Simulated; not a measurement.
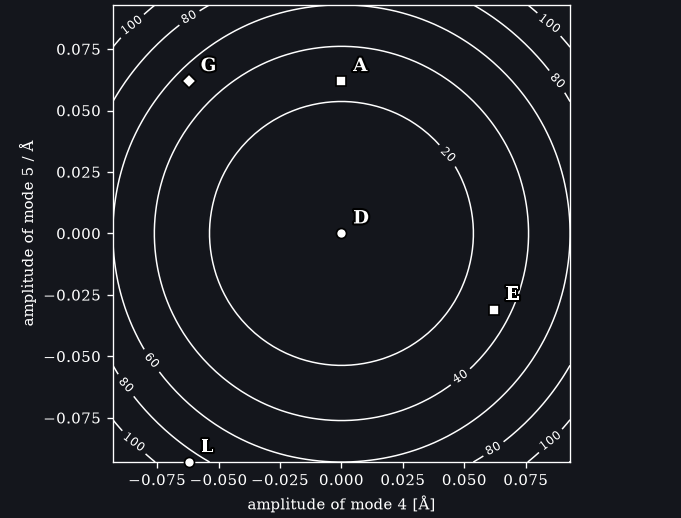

FeCo3 (Pm-3m, No. 221; 4 atoms in the cell). The energy is mapped over two normal modes frozen in (zone-centre modes of the 4-atom cell of this scan). Coordinates scanned: (1) amplitude of mode 4 (192 cm⁻¹), largest displacement; (2) amplitude of mode 5 (192 cm⁻¹), largest displacement. Nothing is relaxed (the cell and all other modes fixed). Grid: 7 × 7 points; 10 points were computed and 39 follow by symmetry. Points are written as (first, second). All energies are given in meV per cell relative to the lowest grid point. The electronic state followed may not be the lowest one. These are results of DFT PBE, scalar-relativistic, plane waves, PAW, not measurements. Settings: cutoff 520 eV, k-mesh 12×12×12, gaussian smearing 0.15 eV, spin-polarised.

Drawn: contour lines labelled in meV, lettered points. Between grid points the surface is interpolated.

Is D the lowest point of the computed grid?

Answer. Yes. D, at (0.000 Å, 0.000 Å), has the lowest energy of the grid.

Rank the lettered points by energy, lowest first.

Answer. D (0 meV), A (27 meV), E (33 meV), G (53 meV), L (87 meV).

PAW datasets: the set soft_1.

Timing: the run behind this (4 atoms in its input) took 30 min of wall time on 4 threads of Arm Neoverse N1. Command: `dft run input.yaml --threads 4 --pin off --max-ram 8192MiB --backend cpu --events-out ev --progress --plain --runs-dir out`. The host was shared, and the program was a development build.
